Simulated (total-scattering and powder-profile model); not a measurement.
# G(r) of VRhO₄ with X-rays and with neutrons

VRhO₄ in the tetragonal space group I4₁md, a = 6.572 Å and c = 5.898 Å (computed by DFT). Both functions were computed from this structure, cut at Q = 40 Å⁻¹.

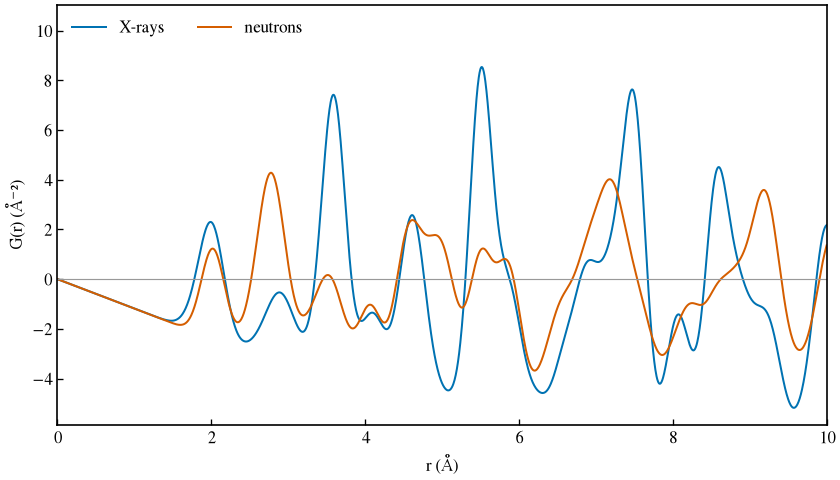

Every pair of atoms contributes at the same distance to both curves, but not with the same weight, since it counts by the product of what both atoms scatter. Rh–Rh pairs, nearest at 3.60 Å, have a weight of 7.29 with X-rays and 1.51 with neutrons (1 would be a pair of average scatterers). X-rays weigh atoms by their electrons (Rh 45, V 23 and O 8), neutrons by nuclear scattering lengths (Rh 5.9 fm, V −0.4 fm and O 5.8 fm). The run says nothing on whether this crystal structure is the stable one.
